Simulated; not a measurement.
TeO₂: field-gradient calculation

The run: field-gradient calculation of TeO₂ (P4₁2₁2, 12 atoms in the cell). Method and program: DFT, PBE, plane waves, PAW, no spin polarisation.

The structure derives from an entry of the Crystallography Open Database. Figures and captions count atoms from 1; the log counts them from 0 in places.

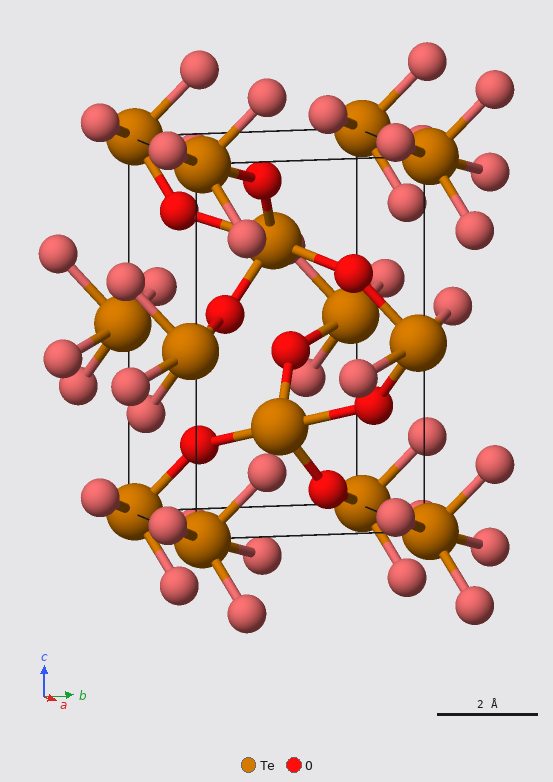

The input geometry (ball-and-stick view of the cell of the calculation, seen slightly off an axis; neighbours outside the cell are drawn fainter). Near neighbours in the crystal (not all of them lie inside the picture): Te has 4 O at 1.92 to 2.09 Å; O has 2 Te at 1.92 to 2.09 Å.

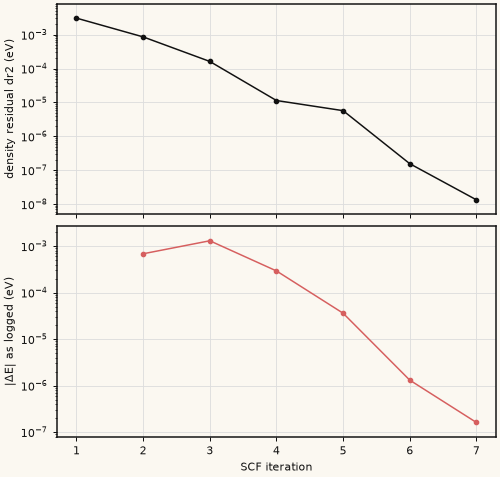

Convergence of the self-consistent field: density residual dr2 and size of the energy change against the SCF iteration. The residual falls at every step.

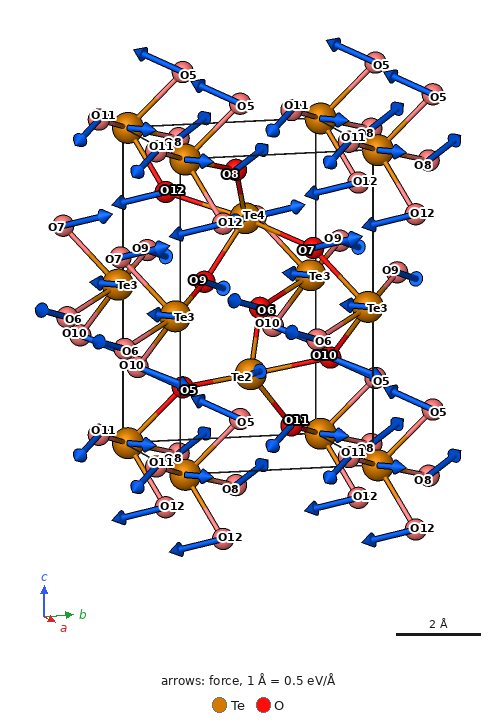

Forces on the atoms as blue arrows (ball-and-stick view of the cell of the calculation, seen slightly off an axis; neighbours outside the cell are drawn fainter; atoms are numbered from 1 in the order of the input). The largest act on all 8 O atoms (0.74 eV/Å); all 4 Te atoms (0.40 eV/Å). The geometry is not a stationary point of this energy.

The input and output of the run follow.

### Input file
```yaml
crystal:
  lattice:
    - [4.796, 0.0, 0.0]
    - [0.0, 4.796, 0.0]
    - [0.0, 0.0, 7.626]
  atoms:
    - { symbol: Te, position: [0.02, 0.02, 0.0] }
    - { symbol: Te, position: [0.48, 0.52, 0.25] }
    - { symbol: Te, position: [0.98, 0.98, 0.5] }
    - { symbol: Te, position: [0.52, 0.48, 0.75] }
    - { symbol: O, position: [0.142, 0.268, 0.182] }
    - { symbol: O, position: [0.232, 0.642, 0.432] }
    - { symbol: O, position: [0.858, 0.732, 0.682] }
    - { symbol: O, position: [0.768, 0.358, 0.932] }
    - { symbol: O, position: [0.642, 0.232, 0.568] }
    - { symbol: O, position: [0.732, 0.858, 0.318] }
    - { symbol: O, position: [0.358, 0.768, 0.068] }
    - { symbol: O, position: [0.268, 0.142, 0.818] }
kpoints:
  mp_grid: { grid: [5, 5, 3] }
scf:
  occupations: { method: methfessel_paxton, width: 0.05 }
hamiltonian:
  xc: pbe
  pseudopotentials: { kind: paw, frozen_core: stored }
output:
  forces: true
  stress: true
  populations: true
  efg: { quadrupole_moments_barn: { O: -0.02558 } }
basis:
  ecutwfc: "51.4 Ry"
```

Run as:
```bash
dft run input.yaml --threads 1 --pin off --max-ram 3072MiB --backend cpu --events-out ev --progress --plain --runs-dir out
```

### What the program printed
```
Te: output.efg is read without spin–orbit coupling, which moves field gradients at and beside such atoms by some per cent and up to a factor of two; PAW files take it under magnetization.noncollinear and magnetization.spin_orbit
Engine: dft, x86_64-unknown-linux-gnu
Pseudopotentials: kind: paw
Pseudopotential: Te, paw, valence charge 16, recommended cutoff 420 eV (normal), Te.paw
Pseudopotential: O, paw, valence charge 6, recommended cutoff 420 eV (normal), O.paw
Functional definition: PBE
  parameter kappa = 0.804
  parameter beta = 0.06672455060314922
  exchange = pbe_x(kappa = kappa, mu = beta*pi^2/3)
  correlation = pbe_c(beta = beta)
Crystal: 12 atoms, lattice volume = 175.410 Å³
Basis set: ecut = 699.3326265218916 eV, 7405 PW (Γ), exchange–correlation on 90×90×144 points (8 copies of the dense FFT grid, shifted against one another)
Bands: 68, of which v1, the nominal top of the filled ones, is band 56 counted from 1 (55 counted from 0)
Symmetry: 8 space group operations
Space group: P41212 (ITA 92), of the structure as read, at distance tolerance 5.6e-5 Å
k-points: 12 of 75 (time reversal used)
Non-local potential: Te, projectors of the file, l = 0: 2, l = 1: 2, l = 2: 2, l = 3: 2
Non-local potential: O, projectors of the file, l = 0: 2, l = 1: 2, l = 2: 1
PAW form: soft (Blöchl's): semilocal exchange-correlation on the pseudo side does not see the compensation charge
PAW one-centre angular grid: Te, 590 points (default); XC on 64 Gauss nodes
PAW one-centre angular grid: O, 110 points (default); XC on 64 Gauss nodes
Initial density: superposition of atomic densities (neutral atoms: chi_scale 0, normalization atom), corrected by the library's trained network
Initial wavefunctions: pseudopotential atomic-orbital guess
Functional: x = pbe(κ = 0.804, μ = 0.2195149727645171), c = pbe(β = 0.06672455060314922)
SCF iter   1: F=—  HF=-32450.947723 eV  |F-HF|=—  |Δ(HF+E_count)|=         —  Δρ=2.41e-3  dr2=3.07e-3  ethr=1.77e-3  ⟨swp⟩=6.1  Hψ=3545  notcnv=0
preconditioner: auto → Resta (q_TF=auto, 2.532 Å⁻¹)  ε∞=4.6  [insulator: Δε(μ)=2.933 eV  Ē_g=12.463 eV  σ=0.050 eV  W_gap=1.00  n_scr=46 (ndim 8)  ℏωp=23.8 eV  f_vac=0.046  D(μ)=0.00/eV (n_scr^D=0)  ε∞_Penn≈4.6]
SCF iter   2: F=—  HF=-32450.948406 eV  |F-HF|=—  |Δ(HF+E_count)|=   6.83e-4  S|Δr|=    0.00e0  Δρ=1.24e-3  dr2=8.58e-4  ethr=2.74e-6  ⟨swp⟩=2.3  Hψ=1720  notcnv=0  defer=34
SCF iter   3: F=—  HF=-32450.949706 eV  |F-HF|=—  |Δ(HF+E_count)|=   1.30e-3  S|Δr|=    0.00e0  Δρ=4.71e-4  dr2=1.62e-4  ethr=7.66e-7  ⟨swp⟩=3.0  Hψ=1409  notcnv=0  defer=34
SCF iter   4: F=—  HF=-32450.949998 eV  |F-HF|=—  |Δ(HF+E_count)|=   2.92e-4  S|Δr|=    0.00e0  Δρ=9.81e-5  dr2=1.14e-5  ethr=1.44e-7  ⟨swp⟩=2.0  Hψ=1169  notcnv=0  defer=34
SCF iter   5: F=—  HF=-32450.949962 eV  |F-HF|=—  |Δ(HF+E_count)|=   3.60e-5  S|Δr|=    0.00e0  Δρ=6.58e-5  dr2=5.72e-6  ethr=1.02e-8  ⟨swp⟩=2.0  Hψ=1409  notcnv=0  defer=34
SCF iter   6: F=—  HF=-32450.949964 eV  |F-HF|=—  |Δ(HF+E_count)|=   1.31e-6  S|Δr|=    0.00e0  Δρ=9.96e-6  dr2=1.56e-7  ethr=5.11e-9  ⟨swp⟩=2.0  Hψ=1091  notcnv=0  defer=34
SCF iter   7: F=-32450.949964 eV  HF=-32450.949964 eV  |F-HF|=2.70e-9  |Δ(HF+E_count)|=   1.61e-7  S|Δr|=    0.00e0  Δρ=3.12e-6  dr2=1.34e-8  ethr=8.93e-11  ⟨swp⟩=9.6  Hψ=3426  notcnv=0
SCF 1 converged in 7 iterations: F = -32450.949964 eV  dr2 = 1.34e-8
  greatest PAW one-centre occupation: 0.998 electrons in one spin orbital (limit 2), on the Te atom at site 1 (counted from 0), in its partial waves of l = 2
SCF converged after 7 iterations
Stability not checked: this state was not tested for a lower state beside it, because cold or Methfessel-Paxton smearing, or corrected tetrahedra, fill the levels in a way that the test cannot read (fill_not_monotonic; see scf.lower_state_search)
Free energy (F): -32450.949964 eV
Harris-Foulkes:  -32450.949964 eV  (|F-HF|=2.70e-9)
Internal energy: -32450.949964 eV  (E = F + TS)
E sigma→0 (E₀):  -32450.949964 eV
Fermi energy:    9.641133 eV
Step filling:    the computed levels leave a gap of 2.9299 eV = 58.6 smearing widths at the electron count; against every level under it full and every level over it empty, smearing changes F+E_penalty+E_count by +0.00e0 meV and its σ→0 estimate by +0.00e0 meV
--- Per-component energies (eV) ---
  E_band       = -1075.398385
  E_kinetic    = 2129.961632
  E_local      = -7590.356550  (includes V_loc(G=0)·N_el)
  E_nonlocal   = -856.207354
  E_hartree    = 4109.072718
  E_xc         = -1087.035781
  E_vxc        = -1169.248863  (∫ρ·V_xc dr)
  E_paw        = -19916.238385  (= ΣΔE_a)
  E_vpaw       = -1807.706046  (= ΣTr[D̂ρ^β])
  E_aug_tail   = 0.002158  (compensation charges beyond the density's cutoff)
  E_ewald      = -9240.148401
  E_smearing   = -0.000000  (= −TS)
  E_closure    = 0.000000  (closes the sum)
  Σ components = -32450.949964   (vs F -32450.949964, Δ=0.00e0)
--- Forces (eV/Å), atoms counted from 1 ---
  atom   1  Te     0.27938629     0.27938629    -0.00000000
  atom   2  Te    -0.27938629     0.27938629     0.00000000
  atom   3  Te    -0.27938629    -0.27938629     0.00000000
  atom   4  Te     0.27938629    -0.27938629    -0.00000000
  atom   5  O     -0.54258275    -0.45908025     0.20848829
  atom   6  O      0.45908025    -0.54258275     0.20848829
  atom   7  O      0.54258275     0.45908025     0.20848829
  atom   8  O     -0.45908025     0.54258275     0.20848829
  atom   9  O     -0.54258275     0.45908025    -0.20848829
  atom  10  O      0.45908025     0.54258275    -0.20848829
  atom  11  O      0.54258275    -0.45908025    -0.20848829
  atom  12  O     -0.45908025    -0.54258275    -0.20848829
  max |Σ_I F_I| component: 2.22e-16 eV/Å
--- Stress (GPa, compression-positive) ---
        4.600986       0.000000      -0.000000
        0.000000       4.600986       0.000000
       -0.000000       0.000000       3.555637
  P = ⅓ Tr σ = 4.2525 GPa (42.525 kbar)
--- PAW observables at the nuclei: V_zz in 10²¹ V/m², potentials from the cell's mean, atoms counted from 1 ---
  atom   1  Te V_zz =   -41.176069   η = 0.2154   by run symmetry: allowed
            electrostatic potential = -8645.942329 V   contact ρ = none
  atom   2  Te V_zz =   -41.176069   η = 0.2154   by run symmetry: allowed
            electrostatic potential = -8645.942329 V   contact ρ = none
  atom   3  Te V_zz =   -41.176069   η = 0.2154   by run symmetry: allowed
            electrostatic potential = -8645.942329 V   contact ρ = none
  atom   4  Te V_zz =   -41.176069   η = 0.2154   by run symmetry: allowed
            electrostatic potential = -8645.942329 V   contact ρ = none
  atom   5  O  V_zz =   +13.277842   η = 0.4227   by run symmetry: allowed   C_q = -8.2126 MHz
            electrostatic potential = -625.039436 V   contact ρ = none
  atom   6  O  V_zz =   +13.277842   η = 0.4227   by run symmetry: allowed   C_q = -8.2126 MHz
            electrostatic potential = -625.039436 V   contact ρ = none
  atom   7  O  V_zz =   +13.277842   η = 0.4227   by run symmetry: allowed   C_q = -8.2126 MHz
            electrostatic potential = -625.039436 V   contact ρ = none
  atom   8  O  V_zz =   +13.277842   η = 0.4227   by run symmetry: allowed   C_q = -8.2126 MHz
            electrostatic potential = -625.039436 V   contact ρ = none
  atom   9  O  V_zz =   +13.277842   η = 0.4227   by run symmetry: allowed   C_q = -8.2126 MHz
            electrostatic potential = -625.039436 V   contact ρ = none
  atom  10  O  V_zz =   +13.277842   η = 0.4227   by run symmetry: allowed   C_q = -8.2126 MHz
            electrostatic potential = -625.039436 V   contact ρ = none
  atom  11  O  V_zz =   +13.277842   η = 0.4227   by run symmetry: allowed   C_q = -8.2126 MHz
            electrostatic potential = -625.039436 V   contact ρ = none
  atom  12  O  V_zz =   +13.277842   η = 0.4227   by run symmetry: allowed   C_q = -8.2126 MHz
            electrostatic potential = -625.039436 V   contact ρ = none
--- Band table (eV; the first three rows and the last of 12) ---
  k-point 0: bands = ["-29.2773", "-29.2635", "-29.2635", "-29.2584", "-29.2324", "-29.2316", "-29.2301", "-29.2301", "-29.1728", "-29.1723", "-29.1686", "-29.1686", "-29.1185", "-29.1158", "-29.1158", "-29.1142", "-29.0795", "-29.0717", "-29.0717", "-29.0688", "-11.5957", "-10.4874", "-10.4874", "-9.1514", "-9.0218", "-8.9998", "-8.9998", "-8.8185", "-3.8785", "-2.0932", "-2.0932", "1.4791", "1.6630", "2.6351", "3.0130", "3.0130", "3.6676", "3.9157", "3.9699", "3.9699", "5.1113", "5.1559", "5.1559", "5.2539", "5.8095", "6.0561", "6.0561", "6.2594", "6.8590", "6.9688", "6.9688", "7.0179", "7.3176", "7.3176", "7.5784", "7.7530", "11.2749", "12.4651", "12.6751", "12.6751", "13.2454", "13.2454", "13.6749", "14.6025", "15.0751", "15.0751", "15.7516", "16.1482"]
  k-point 1: bands = ["-29.2749", "-29.2693", "-29.2598", "-29.2586", "-29.2319", "-29.2312", "-29.2308", "-29.2304", "-29.1718", "-29.1714", "-29.1697", "-29.1695", "-29.1180", "-29.1170", "-29.1149", "-29.1143", "-29.0781", "-29.0749", "-29.0697", "-29.0689", "-11.4549", "-11.0585", "-9.8694", "-9.3300", "-9.1464", "-9.1089", "-8.8349", "-8.7461", "-3.7076", "-3.1249", "-0.7164", "0.7625", "1.6760", "2.2304", "2.9271", "3.2895", "4.0230", "4.0682", "4.1924", "4.5112", "4.7103", "4.9158", "5.1389", "5.3423", "5.4187", "5.7073", "6.0475", "6.1269", "6.4769", "6.6580", "7.2611", "7.4326", "7.4769", "7.6330", "7.7127", "7.8450", "11.5848", "12.3331", "12.4957", "12.7249", "13.0507", "13.1326", "13.9369", "14.4348", "14.6014", "14.9326", "15.8779", "16.4259"]
  k-point 2: bands = ["-29.2759", "-29.2648", "-29.2632", "-29.2591", "-29.2324", "-29.2317", "-29.2301", "-29.2301", "-29.1725", "-29.1721", "-29.1689", "-29.1688", "-29.1181", "-29.1159", "-29.1157", "-29.1144", "-29.0787", "-29.0722", "-29.0715", "-29.0694", "-11.4809", "-10.5419", "-10.3784", "-9.3592", "-9.1948", "-9.1834", "-8.8340", "-8.6801", "-3.6550", "-2.2480", "-1.8652", "0.9766", "1.5246", "2.1908", "2.9669", "3.1206", "3.5747", "3.8128", "4.2060", "4.2859", "5.0659", "5.1150", "5.4365", "5.5706", "5.7260", "5.7937", "6.2347", "6.4290", "6.7329", "6.8678", "7.1440", "7.1694", "7.3926", "7.4036", "7.5749", "7.9932", "11.2752", "12.1062", "12.4332", "12.7943", "13.3992", "13.4968", "13.7777", "14.4729", "14.8109", "15.2443", "15.6544", "15.8952"]
  k-point 11: bands = ["-29.2683", "-29.2670", "-29.2641", "-29.2633", "-29.2316", "-29.2316", "-29.2307", "-29.2306", "-29.1715", "-29.1714", "-29.1697", "-29.1695", "-29.1163", "-29.1160", "-29.1155", "-29.1153", "-29.0744", "-29.0737", "-29.0723", "-29.0719", "-10.7219", "-10.5768", "-10.3057", "-10.1816", "-9.1608", "-9.1080", "-8.9760", "-8.9436", "-2.5797", "-2.4072", "-1.6010", "-1.3635", "2.1955", "2.2968", "2.8408", "2.9334", "3.2467", "3.3013", "4.1273", "4.1711", "5.3202", "5.4974", "6.0301", "6.2008", "6.3167", "6.3828", "6.5364", "6.6380", "6.8351", "6.8801", "6.9716", "7.0195", "7.2294", "7.6199", "7.7684", "7.8542", "11.6002", "11.9151", "12.2843", "12.4518", "13.4662", "13.6442", "13.9839", "14.1733", "15.0998", "15.1589", "15.4642", "15.6187"]
--- Löwdin populations: 12 sites ---
  site symbol       q [e]
     0     Te     14.0637
     1     Te     14.0637
     2     Te     14.0637
     3     Te     14.0637
     4      O      6.8647
     5      O      6.8647
     6      O      6.8647
     7      O      6.8647
     8      O      6.8647
     9      O      6.8647
    10      O      6.8647
    11      O      6.8647
  spilling = 0.007390 (of n_electrons = 112.000000)
```

### File populations.tsv
```
# site	symbol	l	j	q
# orbitals = lowdin
# n_electrons = 112.000000
# spilling = 0.007390
0	Te	0_5S	-	1.762068
0	Te	1_5P	-	2.305663
0	Te	2_4D	-	9.995953
1	Te	0_5S	-	1.762068
1	Te	1_5P	-	2.305663
1	Te	2_4D	-	9.995953
2	Te	0_5S	-	1.762068
2	Te	1_5P	-	2.305663
2	Te	2_4D	-	9.995953
3	Te	0_5S	-	1.762068
3	Te	1_5P	-	2.305663
3	Te	2_4D	-	9.995953
4	O	0_2S	-	1.812658
4	O	1_2P	-	5.052044
5	O	0_2S	-	1.812658
5	O	1_2P	-	5.052044
6	O	0_2S	-	1.812658
6	O	1_2P	-	5.052044
7	O	0_2S	-	1.812658
7	O	1_2P	-	5.052044
8	O	0_2S	-	1.812658
8	O	1_2P	-	5.052044
9	O	0_2S	-	1.812658
9	O	1_2P	-	5.052044
10	O	0_2S	-	1.812658
10	O	1_2P	-	5.052044
11	O	0_2S	-	1.812658
11	O	1_2P	-	5.052044
```

### Results in brief

| quantity | value |
| --- | --- |
| outcome | converged |
| space group (tolerance 0.01 Å) | P4₁2₁2 (92) |
| electrons treated | 112 |
| free energy | −32450.9500 eV |
| Fermi energy | 9.641 eV |
| gap on the k-point mesh | 2.93 eV |
| pressure | 4.25 GPa |
| field gradient V_zz (10²¹ V/m²) | Te −41.18, Te −41.18, Te −41.18, Te −41.18, O 13.28, O 13.28, O 13.28, O 13.28 (the first 8 of 12 sites) |
| largest force (length of the vector), held atoms and coordinates included | 0.741 eV/Å |
| hardware | 1 thread of AMD EPYC (Zen 4), 64 GiB of memory available, shared host |
| wall time | 18 s |
| peak memory | 0.66 GiB |

### Remarks

Settings chosen away from the usual ones: scf.occupations.method = "methfessel_paxton", scf.occupations.width = 0.05, basis.ecutwfc = "51.4 Ry". The program warns: the field gradients leave out spin–orbit coupling.
